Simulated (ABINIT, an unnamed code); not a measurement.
# AlN: phonons from the unnamed code and ABINIT

AlN in the cubic space group Fm3̄m. All runs use LDA. The cells differ a little: a = 4.018 Å (unnamed code) and a = 4.004 Å (ABINIT).

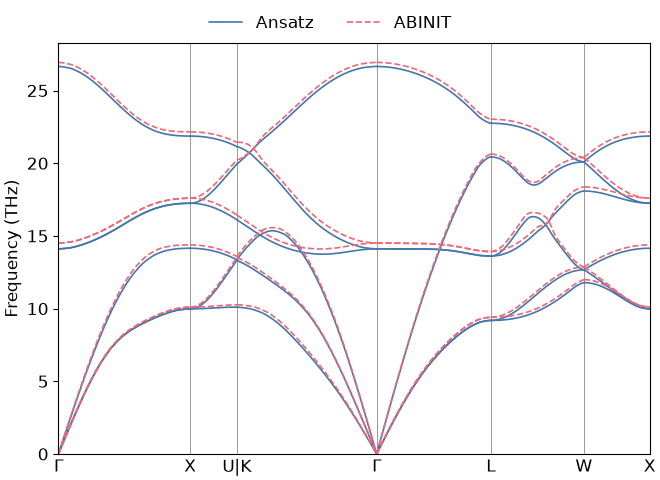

| branch at L | unnamed code (THz) | ABINIT (THz) |
| --- | --- | --- |
| 1 | 9.19 | 9.40 |
| 2 | 9.19 | 9.40 |
| 3 | 13.61 | 13.92 |
| 4 | 13.61 | 13.92 |
| 5 | 20.44 | 20.63 |
| 6 | 22.75 | 23.03 |

The largest difference at the labelled points that lie on all the meshes is 0.40 THz, at Γ between the unnamed code and ABINIT: 1.5 % of the highest frequency. Besides the program, at least the pseudopotentials and the cutoffs differ between the runs.

This is not the usual form of AlN, which has the space group P6₃mc.

Unless a measurement is named, the values are calculated.

Measured cost of this study's runs, whether or not they are used above (LDA, AlN, 2 atoms, k-mesh 8×8×8), on shared hosts:

| program | run | cutoff | q-mesh | hardware | wall time |
| --- | --- | --- | --- | --- | --- |
| unnamed code | DFPT phonons | 1142.9 eV | 4×4×4 | 2 threads of Arm Neoverse V2 | 67 s |

Each time is that of one step. Some steps read the files of earlier runs, which need not all be listed here.
